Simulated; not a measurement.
# CH7ClOSi2: single points with varied inputs

How do the results and run time of CH7ClOSi2 respond when the settings are drawn wide?

Method: the settings change from run to run; program: unnamed code, Gaussian basis.

## (1) The geometry

The structure was relaxed beforehand with PBE0-D4 in a triple-zeta def2 set.

SMILES `O[SiH2][SiH2]CCl`, 12 atoms, charge 0, spin multiplicity 1.

Atoms are counted from 1 here; the program's logs count them from 0.

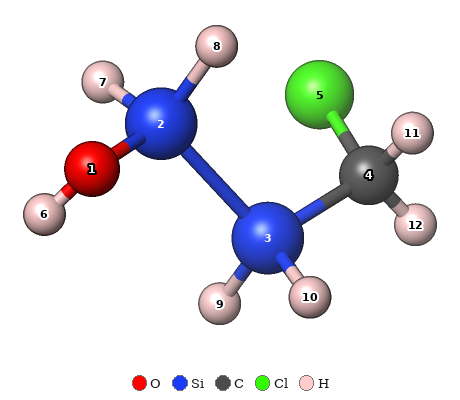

The structure; oxygen red, silicon blue, carbon dark grey, chlorine green, hydrogen pink; atoms are numbered from 1 in the order of the file.

Coordinates:

```mol
CH7ClOSi2
  3D, bonds by distance, orders not assigned

 12 11  0  0  0  0  0  0  0  0999 V2000
   -2.1331   -0.0254    1.9208 O   0  0
   -1.4843    0.1741    0.4112 Si  0  0
    0.8018   -0.3788    0.3565 Si  0  0
    1.5986    0.3841   -1.1799 C   0  0
    0.6621   -0.1047   -2.6238 Cl  0  0
   -2.2310   -0.9204    2.2473 H   0  0
   -2.2274   -0.6289   -0.5993 H   0  0
   -1.6423    1.6173    0.0982 H   0  0
    1.0101   -1.8528    0.3140 H   0  0
    1.5083    0.1529    1.5584 H   0  0
    1.5878    1.4736   -1.1406 H   0  0
    2.6265    0.0537   -1.3289 H   0  0
  1  2  8  0
  2  3  8  0
  3  4  8  0
  4  5  8  0
  1  6  8  0
  2  7  8  0
  2  8  8  0
  3  9  8  0
  3 10  8  0
  4 11  8  0
  4 12  8  0
M  END
```

## (2) HSE06/def2-TZVPP

This run has a point charge of 2.00 e beside it, high accuracy.

File in.yaml:

```yaml
crystal:
  periodic: [false, false, false]
  atoms:
    - {symbol: O, position_ang: [-2.133105, -0.025379, 1.920822]}
    - {symbol: Si, position_ang: [-1.484297, 0.174091, 0.411179]}
    - {symbol: Si, position_ang: [0.801815, -0.378788, 0.356474]}
    - {symbol: C, position_ang: [1.598579, 0.384109, -1.179907]}
    - {symbol: Cl, position_ang: [0.662140, -0.104706, -2.623773]}
    - {symbol: H, position_ang: [-2.231034, -0.920378, 2.247319]}
    - {symbol: H, position_ang: [-2.227369, -0.628924, -0.599260]}
    - {symbol: H, position_ang: [-1.642331, 1.617332, 0.098173]}
    - {symbol: H, position_ang: [1.010060, -1.852772, 0.314036]}
    - {symbol: H, position_ang: [1.508299, 0.152850, 1.558424]}
    - {symbol: H, position_ang: [1.587771, 1.473610, -1.140646]}
    - {symbol: H, position_ang: [2.626472, 0.053654, -1.328941]}
basis:
  gaussian: {orbitals: def2-TZVPP, point_charges: [{charge: 2.00, position_ang: [5.909, 0.262, -0.441]}]}
hamiltonian: {xc: {name: HSE06}}
accuracy: high
output: {forces: true}
```

Command:

```console
dft run in.yaml --threads 4 --pin off --events-out ev --progress --plain --max-ram 10444MiB
```

Output (excerpt; [...] marks lines left out):

```text
Functional definition: HSE06
  name "HSE06"
  cite "Heyd, Scuseria & Ernzerhof, J. Chem. Phys. 118, 8207 (2003) doi:10.1063/1.1564060"
  cite "Krukau, Vydrov, Izmaylov & Scuseria, J. Chem. Phys. 125, 224106 (2006) doi:10.1063/1.2404663"
  cite "Heyd & Scuseria, J. Chem. Phys. 120, 7274 (2004) doi:10.1063/1.1668634"
  cite "Ernzerhof & Perdew, J. Chem. Phys. 109, 3313 (1998) doi:10.1063/1.476928"
  cite "Perdew, Burke & Ernzerhof, Phys. Rev. Lett. 77, 3865 (1996) doi:10.1103/PhysRevLett.77.3865"
  parent pbe
[...]
  # The whole range is PBE's own exchange, as in plane waves. The composition of these papers is wPBEh.
[...]
4969 factors; integrals over basis functions are off by at most 5.6e-8 eV
129 factors; integrals over basis functions are off by at most 1.2e-9 eV
[...]
mean field -31464.51195761 eV, -1156.2994870298 hartree, gradient 3.3e-8 eV, S^2 0.000000; 0 other end points of the search recorded, 0 dependent functions left out
[...]
reference -31464.51196219 eV, -1156.2994871985 hartree; 33, 33 occupied and 253, 253 virtual orbitals, 4969 factors
Total energy: -31464.51196219 eV, -1156.2994871985 hartree
Atom 0 at    -2.133105    -0.025379     1.920822 Å, force     0.463306    -0.044933    -0.347469 eV/Å
Atom 1 at    -1.484297     0.174091     0.411179 Å, force    -0.893121     0.134988     0.330146 eV/Å
Atom 2 at     0.801815    -0.378788     0.356474 Å, force    -0.555572    -0.215814     0.214821 eV/Å
Atom 3 at     1.598579     0.384109    -1.179907 Å, force    -0.418555     0.149849    -0.275377 eV/Å
Atom 4 at     0.662140    -0.104706    -2.623773 Å, force     0.317968     0.055698     0.244578 eV/Å
Atom 5 at    -2.231034    -0.920378     2.247319 Å, force    -0.121784     0.018990     0.058946 eV/Å
Atom 6 at    -2.227369    -0.628924    -0.599260 Å, force     0.221746    -0.028541    -0.007224 eV/Å
Atom 7 at    -1.642331     1.617332     0.098173 Å, force     0.176929    -0.035892    -0.008185 eV/Å
Atom 8 at     1.010060    -1.852772     0.314036 Å, force     0.201287     0.024148    -0.045621 eV/Å
Atom 9 at     1.508299     0.152850     1.558424 Å, force     0.278946     0.060454    -0.007512 eV/Å
Atom 10 at     1.587771     1.473610    -1.140646 Å, force    -0.005578     0.045667     0.007055 eV/Å
Atom 11 at     2.626472     0.053654    -1.328941 Å, force     0.613497    -0.132456    -0.115807 eV/Å
Dipole moment:    -0.664063    -0.168859     0.204442 e Å
```

It took 20 s on 4 threads, shared host; peak memory 2.5 GiB.

Largest force 0.962 eV/Å, dipole 3.43 D.

## (3) B3LYP5/cc-pVTZ-DK

in.yaml: that of step 2 with these lines changed.

```diff
@@ -16,5 +16,4 @@
 basis:
-  gaussian: {orbitals: def2-TZVPP, point_charges: [{charge: 2.00, position_ang: [5.909, 0.262, -0.441]}]}
-hamiltonian: {xc: {name: HSE06}}
-accuracy: high
+  gaussian: {orbitals: cc-pVTZ-DK}
+hamiltonian: {xc: {name: B3LYP5}}
 output: {forces: true}
```

The command is unchanged.

Output (excerpt; [...] marks lines left out):

```text
Functional definition: B3LYP5
  name "B3LYP5"
  cite "Stephens, Devlin, Chabalowski & Frisch, J. Phys. Chem. 98, 11623 (1994) doi:10.1021/j100096a001"
  cite "Becke, Phys. Rev. A 38, 3098 (1988) doi:10.1103/PhysRevA.38.3098"
  cite "Lee, Yang & Parr, Phys. Rev. B 37, 785 (1988) doi:10.1103/PhysRevB.37.785"
  cite "Vosko, Wilk & Nusair, Can. J. Phys. 58, 1200 (1980) doi:10.1139/p80-159"
[...]
1612 factors; their error is unknown
[...]
mean field -31547.97397798 eV, -1159.3666597061 hartree, gradient 3.3e-5 eV, S^2 0.000000; 0 other end points of the search recorded, 0 dependent functions left out
[...]
reference -31547.97427787 eV, -1159.3666707268 hartree; 33, 33 occupied and 227, 227 virtual orbitals, 1612 factors
Total energy: -31547.97427787 eV, -1159.3666707268 hartree
Relativity: scalar
[...]
Atom 2 at     0.801815    -0.378788     0.356474 Å, force     0.054699    -0.109951     0.214471 eV/Å
Atom 3 at     1.598579     0.384109    -1.179907 Å, force     0.416770     0.241424     0.276370 eV/Å
Atom 4 at     0.662140    -0.104706    -2.623773 Å, force    -0.249421    -0.135752    -0.541613 eV/Å
Atom 5 at    -2.231034    -0.920378     2.247319 Å, force    -0.026061    -0.064405     0.059955 eV/Å
Atom 6 at    -2.227369    -0.628924    -0.599260 Å, force     0.002566     0.025549     0.019234 eV/Å
Atom 7 at    -1.642331     1.617332     0.098173 Å, force    -0.010963    -0.027371     0.015892 eV/Å
Atom 8 at     1.010060    -1.852772     0.314036 Å, force     0.005167     0.026597     0.010621 eV/Å
Atom 9 at     1.508299     0.152850     1.558424 Å, force    -0.001838    -0.015981    -0.016513 eV/Å
Atom 10 at     1.587771     1.473610    -1.140646 Å, force     0.024163    -0.073369    -0.008462 eV/Å
Atom 11 at     2.626472     0.053654    -1.328941 Å, force    -0.062728     0.042902     0.005343 eV/Å
Dipole moment:     0.187499    -0.134728     0.221134 e Å
```

Run time: 4 s. Hardware: 4 threads, shared host; peak memory 0.86 GiB.

Largest force 0.612 eV/Å, dipole 1.54 D.

## (4) SPW92/6-31G

in.yaml: that of step 3 with these lines changed.

```diff
@@ -16,4 +16,4 @@
 basis:
-  gaussian: {orbitals: cc-pVTZ-DK}
-hamiltonian: {xc: {name: B3LYP5}}
+  gaussian: {orbitals: 6-31G}
+hamiltonian: {xc: {name: SPW92}}
 output: {forces: true}
```

Same command.

Output (excerpt; [...] marks lines left out):

```text
Functional definition: SPW92
  name "SPW92"
  cite "Dirac, Proc. Camb. Phil. Soc. 26, 376 (1930) doi:10.1017/S0305004100016108"
  cite "Slater, Phys. Rev. 81, 385 (1951) doi:10.1103/PhysRev.81.385"
  cite "Perdew & Wang, Phys. Rev. B 45, 13244 (1992) doi:10.1103/PhysRevB.45.13244"
[...]
847 factors; integrals over basis functions are off by at most 2.8e-4 eV
[...]
mean field -31342.21220479 eV, -1151.8050540116 hartree, gradient 7.4e-5 eV, S^2 0.000000; 0 other end points of the search recorded, 0 dependent functions left out
[...]
reference -31342.21224200 eV, -1151.8050553789 hartree; 33, 33 occupied and 38, 38 virtual orbitals, 847 factors
Total energy: -31342.21224200 eV, -1151.8050553789 hartree
Atom 0 at    -2.133105    -0.025379     1.920822 Å, force    -0.745620     0.452885     1.656514 eV/Å
Atom 1 at    -1.484297     0.174091     0.411179 Å, force     1.252870     0.419411    -1.896648 eV/Å
Atom 2 at     0.801815    -0.378788     0.356474 Å, force    -0.324154     0.194210     0.053773 eV/Å
Atom 3 at     1.598579     0.384109    -1.179907 Å, force     0.462953     0.248900     0.772305 eV/Å
Atom 4 at     0.662140    -0.104706    -2.623773 Å, force    -0.850071    -0.436515    -1.391599 eV/Å
Atom 5 at    -2.231034    -0.920378     2.247319 Å, force    -0.301417    -1.011833     0.825131 eV/Å
Atom 6 at    -2.227369    -0.628924    -0.599260 Å, force    -0.232164    -0.311455    -0.458899 eV/Å
Atom 7 at    -1.642331     1.617332     0.098173 Å, force    -0.017012     0.462308    -0.101802 eV/Å
Atom 8 at     1.010060    -1.852772     0.314036 Å, force     0.082876    -0.481689    -0.029779 eV/Å
Atom 9 at     1.508299     0.152850     1.558424 Å, force     0.218803     0.164269     0.402514 eV/Å
Atom 10 at     1.587771     1.473610    -1.140646 Å, force     0.032675     0.426118     0.118495 eV/Å
Atom 11 at     2.626472     0.053654    -1.328941 Å, force     0.420262    -0.126608     0.049996 eV/Å
Dipole moment:     0.262386    -0.191054     0.176640 e Å
```

Wall time 0.75 s (4 threads, shared host).

Largest force 2.311 eV/Å, dipole 1.77 D.

## (5) B3LYP5/cc-pVTZ-DK

This run has multiplicity 3, density fitting with def2-universal-jkfit, high accuracy.

in.yaml: that of step 4 with these lines changed.

```diff
@@ -16,4 +16,6 @@
 basis:
-  gaussian: {orbitals: 6-31G}
-hamiltonian: {xc: {name: SPW92}}
+  gaussian: {orbitals: cc-pVTZ-DK, fitting: {mean_field: def2-universal-jkfit}}
+magnetization: {spin_polarized: true, initial_magnetization: 2}
+hamiltonian: {xc: {name: B3LYP5}}
+accuracy: high
 output: {forces: true}
```

Launched as before.

Output (excerpt; [...] marks lines left out):

```text
Functional definition: B3LYP5
  name "B3LYP5"
  cite "Stephens, Devlin, Chabalowski & Frisch, J. Phys. Chem. 98, 11623 (1994) doi:10.1021/j100096a001"
  cite "Becke, Phys. Rev. A 38, 3098 (1988) doi:10.1103/PhysRevA.38.3098"
  cite "Lee, Yang & Parr, Phys. Rev. B 37, 785 (1988) doi:10.1103/PhysRevB.37.785"
  cite "Vosko, Wilk & Nusair, Can. J. Phys. 58, 1200 (1980) doi:10.1139/p80-159"
[...]
662 factors; integrals over basis functions are off by at most 1.1e0 eV
[...]
mean field -31542.75351806 eV, -1159.1748113426 hartree, gradient 4.8e-8 eV, S^2 2.004485; 5 other end points of the search recorded, 0 dependent functions left out
[...]
reference -31542.75356883 eV, -1159.1748132081 hartree; 34, 32 occupied and 226, 228 virtual orbitals, 662 factors
Total energy: -31542.75356883 eV, -1159.1748132081 hartree
Relativity: scalar
[...]
Atom 2 at     0.801815    -0.378788     0.356474 Å, force     0.909134    -0.882685     0.877897 eV/Å
Atom 3 at     1.598579     0.384109    -1.179907 Å, force    -0.106231     0.699446    -0.471674 eV/Å
Atom 4 at     0.662140    -0.104706    -2.623773 Å, force     0.020240    -0.094887    -0.540836 eV/Å
Atom 5 at    -2.231034    -0.920378     2.247319 Å, force    -0.039315    -0.763170     0.164889 eV/Å
Atom 6 at    -2.227369    -0.628924    -0.599260 Å, force     0.444441    -0.406590     0.067621 eV/Å
Atom 7 at    -1.642331     1.617332     0.098173 Å, force     0.129177     0.135563     0.496934 eV/Å
Atom 8 at     1.010060    -1.852772     0.314036 Å, force    -0.269179     0.012342    -0.234351 eV/Å
Atom 9 at     1.508299     0.152850     1.558424 Å, force    -0.103698     0.259109    -0.060694 eV/Å
Atom 10 at     1.587771     1.473610    -1.140646 Å, force    -0.000988    -0.045700     0.014561 eV/Å
Atom 11 at     2.626472     0.053654    -1.328941 Å, force     0.189414    -0.225909     0.192956 eV/Å
Dipole moment:     0.186556    -0.049916     0.141560 e Å
```

Run time: 15 s. Hardware: 4 threads, shared host; peak memory 0.73 GiB.

Largest force 1.542 eV/Å, dipole 1.15 D, ⟨S²⟩ 2.004.

## (6) B97M-V/aug-pcseg-2

This run has charge +1, multiplicity 2, density fitting with def2-universal-jkfit.

in.yaml: that of step 5 with these lines changed.

```diff
@@ -16,6 +16,5 @@
 basis:
-  gaussian: {orbitals: cc-pVTZ-DK, fitting: {mean_field: def2-universal-jkfit}}
-magnetization: {spin_polarized: true, initial_magnetization: 2}
-hamiltonian: {xc: {name: B3LYP5}}
-accuracy: high
-output: {forces: true}
+  gaussian: {orbitals: aug-pcseg-2, fitting: {mean_field: def2-universal-jkfit}}
+total_charge: 1
+magnetization: {spin_polarized: true, initial_magnetization: 1}
+hamiltonian: {xc: {name: B97M-V}}
```

Launched as before.

Output (excerpt; [...] marks lines left out):

```text
Functional definition: B97M-V
  name "B97M-V"
  cite "Mardirossian & Head-Gordon, J. Chem. Phys. 142, 074111 (2015) doi:10.1063/1.4907719"
  cite "Becke, J. Chem. Phys. 107, 8554 (1997) doi:10.1063/1.475007"
  cite "Vydrov & Van Voorhis, J. Chem. Phys. 133, 244103 (2010) doi:10.1063/1.3521275"
  # Of w^i u^j: cxij and so on, Table III.
[...]
  gx(w, u) = cx00 + cx01*u + cx02*u^2 + (cx10 + cx11*u)*w
  gss(w, u) = css00 + css02*u^2 + css10*w + (css32*w^3 + css42*w^4)*u^2
  gos(w, u) = cos00 + cos01*u + cos03*u^3 + cos10*w + cos32*w^3*u^2
[...]
      + integral(e_c_pw_mod_opposite_spin*gos(b97_w_opposite, b97_u_opposite)) + vv10(b, c)
662 factors; integrals over basis functions are off by at most 1.2e0 eV
[...]
mean field -31461.98360587 eV, -1156.2065718172 hartree, gradient 2.0e-5 eV, S^2 0.752484; 5 other end points of the search recorded, 0 dependent functions left out
reference -31461.98371754 eV, -1156.2065759210 hartree; 33, 32 occupied and 370, 371 virtual orbitals, 662 factors
Total energy: -31461.98371754 eV, -1156.2065759210 hartree
```

Run time: 70 s. Hardware: 4 threads, shared host; peak memory 2 GiB.

⟨S²⟩ 0.752.

## (7) wB97M-V/def2-TZVPP

This run has atoms shaken by 0.15 Å.

File in.yaml:

```yaml
crystal:
  periodic: [false, false, false]
  atoms:
    - {symbol: O, position_ang: [-2.029862, -0.148426, 1.779103]}
    - {symbol: Si, position_ang: [-1.550551, 0.262540, 0.694821]}
    - {symbol: Si, position_ang: [0.845171, -0.041051, 0.248272]}
    - {symbol: C, position_ang: [2.023546, 0.476397, -1.102190]}
    - {symbol: Cl, position_ang: [0.578031, -0.318834, -2.661133]}
    - {symbol: H, position_ang: [-2.111443, -1.089017, 2.096374]}
    - {symbol: H, position_ang: [-2.059458, -0.645242, -0.420712]}
    - {symbol: H, position_ang: [-1.538540, 1.662558, 0.375779]}
    - {symbol: H, position_ang: [0.875464, -2.014080, 0.270949]}
    - {symbol: H, position_ang: [1.599933, 0.200517, 1.666306]}
    - {symbol: H, position_ang: [1.598296, 1.602677, -1.363317]}
    - {symbol: H, position_ang: [2.405849, -0.156653, -1.389238]}
basis:
  gaussian: {orbitals: def2-TZVPP}
hamiltonian: {xc: {name: wB97M-V}}
output: {forces: true}
```

The command is unchanged.

Output (excerpt; [...] marks lines left out):

```text
Functional definition: wB97M-V
  name "wB97M-V"
  cite "Mardirossian & Head-Gordon, J. Chem. Phys. 144, 214110 (2016) doi:10.1063/1.4952647"
  cite "Becke, J. Chem. Phys. 107, 8554 (1997) doi:10.1063/1.475007"
  cite "Vydrov & Van Voorhis, J. Chem. Phys. 133, 244103 (2010) doi:10.1063/1.3521275"
  # Of w^i u^j: cxij and so on, Table III.
[...]
  gx(w, u) = 1 - cx + cx01*u + cx10*w
  gss(w, u) = css00 + css04*u^4 + css10*w + css20*w^2 + css43*w^4*u^3
  gos(w, u) = cos00 + cos10*w + (cos20 + cos21*u)*w^2 + (cos60 + cos61*u)*w^6
[...]
      + integral(e_c_pw_mod_opposite_spin*gos(b97_w_opposite, b97_u_opposite)) + vv10(b, c)
1636 factors; their error is unknown
358 factors; integrals over basis functions are off by at most 2.4e-5 eV
[...]
Atom 2 at     0.845171    -0.041051     0.248272 Å, force     0.085883    -3.882418     3.032481 eV/Å
Atom 3 at     2.023546     0.476397    -1.102190 Å, force   -18.568506    21.184804     7.242763 eV/Å
Atom 4 at     0.578031    -0.318834    -2.661133 Å, force     0.906074     0.808148     1.402518 eV/Å
Atom 5 at    -2.111443    -1.089017     2.096374 Å, force    -0.186732     2.051418     0.038556 eV/Å
Atom 6 at    -2.059458    -0.645242    -0.420712 Å, force     0.083366     0.704918     0.094933 eV/Å
Atom 7 at    -1.538540     1.662558     0.375779 Å, force    -0.773661     0.933934     0.095398 eV/Å
Atom 8 at     0.875464    -2.014080     0.270949 Å, force     0.099889     2.996179    -0.067023 eV/Å
Atom 9 at     1.599933     0.200517     1.666306 Å, force    -0.518972    -0.033422    -1.475500 eV/Å
Atom 10 at     1.598296     1.602677    -1.363317 Å, force     2.908955    -2.849381     0.126507 eV/Å
Atom 11 at     2.405849    -0.156653    -1.389238 Å, force    14.614368   -18.699214    -9.469873 eV/Å
Dipole moment:    -0.311303     0.264413     0.710048 e Å
```

Run time: 10 s. Hardware: 4 threads, shared host; peak memory 1.2 GiB.

Largest force 39.372 eV/Å, dipole 3.93 D.

## (8) BCCD(T)/def2-mTZVP

Set apart from the defaults: multiplicity 3, atoms shaken by 0.15 Å, high accuracy.

File in.yaml:

```yaml
crystal:
  periodic: [false, false, false]
  atoms:
    - {symbol: O, position_ang: [-2.271131, -0.091590, 1.919631]}
    - {symbol: Si, position_ang: [-1.320784, 0.447153, 0.397917]}
    - {symbol: Si, position_ang: [0.509865, -0.443690, 0.254422]}
    - {symbol: C, position_ang: [1.300786, 0.184146, -0.964815]}
    - {symbol: Cl, position_ang: [0.907052, -0.089193, -2.612142]}
    - {symbol: H, position_ang: [-2.075926, -0.905397, 2.272808]}
    - {symbol: H, position_ang: [-2.078129, -0.525983, -0.535139]}
    - {symbol: H, position_ang: [-1.650333, 1.608010, -0.049363]}
    - {symbol: H, position_ang: [0.938538, -1.894951, 0.192394]}
    - {symbol: H, position_ang: [1.746273, 0.112474, 1.273945]}
    - {symbol: H, position_ang: [1.584790, 1.368068, -1.079209]}
    - {symbol: H, position_ang: [2.413494, 0.136401, -1.234410]}
basis:
  gaussian: {orbitals: def2-mTZVP}
magnetization: {spin_polarized: true, initial_magnetization: 2}
hamiltonian: {xc: {name: HF}}
correlation: {method: bccd_t}
accuracy: high
```

Launched as before.

Output (excerpt; [...] marks lines left out):

```text
Functional definition: HF
  name "HF"
  cite "Fock, Z. Phys. 61, 126 (1930) doi:10.1007/BF01340294"
  parent pbe
[...]
2671 factors; integrals over basis functions are off by at most 1.9e-8 eV
[...]
mean field -31397.63559260 eV, -1153.8418259462 hartree, gradient 2.4e-8 eV, S^2 2.015594; 20 other end points of the search recorded, 0 dependent functions left out
determinant -31397.63559260 eV, -1153.8418259462 hartree, with singles and doubles -31416.63949834 eV, -1154.5402066010 hartree
determinant -31397.11449606 eV, -1153.8226760017 hartree, with singles and doubles -31416.57346127 eV, -1154.5377797834 hartree
determinant -31396.81597514 eV, -1153.8117055601 hartree, with singles and doubles -31416.79806151 eV, -1154.5460336900 hartree
determinant -31396.49317130 eV, -1153.7998427378 hartree, with singles and doubles -31415.60961435 eV, -1154.5023590622 hartree
[...]
determinant -31397.63559260 eV, -1153.8418259462 hartree, with singles and doubles -31416.79023498 eV, -1154.5457460703 hartree
determinant -31397.11449606 eV, -1153.8226760017 hartree, with singles and doubles -31416.66849950 eV, -1154.5412723739 hartree
determinant -31396.81597514 eV, -1153.8117055601 hartree, with singles and doubles -31416.82539757 eV, -1154.5470382716 hartree
[...]
17 core orbitals not correlated: weight in the atoms' cores, before any rotation towards them, 1.000 or more for the frozen orbitals, at most 0.000 for the correlated occupied ones
reference -31396.81597514 eV, -1153.8117055603 hartree; 17, 15 occupied and 96, 98 virtual orbitals, 2671 factors
second order -18.47389966 eV of doubles, -0.00000000 eV of singles
cycle   1  -19.94043483 eV  change    6.9e-2 eV  update   4.0e-2
[...]
cycle  50  -19.96476687 eV  change  -4.6e-10 eV  update   3.3e-9
perturbative correction -0.86483775 eV, -0.0317822013 hartree
Total energy: -31417.64557976 eV, -1154.5771794112 hartree
```

Run time: 6.8 min. Hardware: 4 threads, shared host; peak memory 4.3 GiB.

⟨S²⟩ 2.061.

[end of part 1 of 2]
